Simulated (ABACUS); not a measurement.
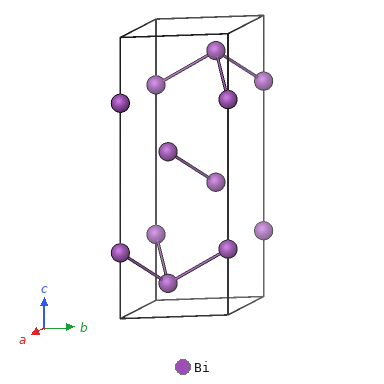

System: Bi, space group R-3m (No. 166). The picture shows the conventional cell.

The given structure:
```cif
data_structure
_symmetry_space_group_name_H-M 'P 1'
_symmetry_Int_Tables_number 1
_cell_length_a 4.7290
_cell_length_b 4.7290
_cell_length_c 4.7290
_cell_angle_alpha 57.304
_cell_angle_beta 57.304
_cell_angle_gamma 57.304
_cell_volume 70.14
loop_
_atom_site_label
_atom_site_type_symbol
_atom_site_fract_x
_atom_site_fract_y
_atom_site_fract_z
_atom_site_occupancy
Bi1 Bi 0.76600 0.76600 0.76600 1
Bi2 Bi 0.23400 0.23400 0.23400 1
```

Computed with ABACUS 3.10.1: DFT in plane waves or numerical atomic orbitals with pseudopotentials, no spin polarisation; energies at scaled volumes of the given cell, shape and fractions fixed, counted from the fit's minimum, third-order Birch-Murnaghan fit. Level: r2SCAN.

- k mesh: 5×5×5
- occupations: Fermi–Dirac
- smearing width: 0.05 eV
- potentials: SG15 ONCV 1.2 PBE
- wave cutoff: 1361 eV
- density cutoff: 5442 eV
- program settings: basis DZP

What does the calculation give for the energy and pressure against volume? The volume takes the values 32.97, 34.37, 35.77, 37.17 Å³/atom.

A third-order Birch–Murnaghan fit gives V0 = 35.44 Å³/atom, B0 = 50 GPa and B′ = 4.7. The energy is 30.95 meV/atom at volume 32.97 Å³/atom and 12.10 meV/atom at 37.17 Å³/atom; the lowest computed point is at volume 35.77 Å³/atom (0.48 meV/atom), and no other minimum shows. The pressure falls from 4.29 GPa at volume 32.97 Å³/atom to −2.14 GPa at 37.17 Å³/atom, and changes sign near 35.5 Å³/atom.

```csv
volume (Å³/atom),energy (meV/atom),pressure (GPa)
32.97,30.95,4.29
34.37,5.36,1.65
35.77,0.48,-0.46
37.17,12.10,-2.14
```

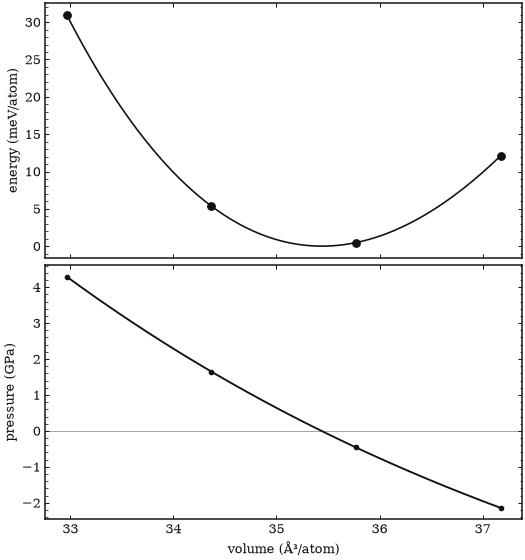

Note: coarse k mesh; home made orbitals; spin-orbit coupling left out, heavy elements; shape and atomic fractions are frozen while scaling, which makes layered, chain and framework solids too stiff.

Run times: 5 timed runs behind this (r2SCAN equation of state; inputs of 2 atoms) needed 18 to 77 s of wall time each (median 19 s), on 4 MPI ranks of Intel Xeon Platinum 8375C (Ice Lake). Launch command: `OMP_NUM_THREADS=1 mpirun -np 4 abacus > log`. The hosts were shared, so the times are rough.
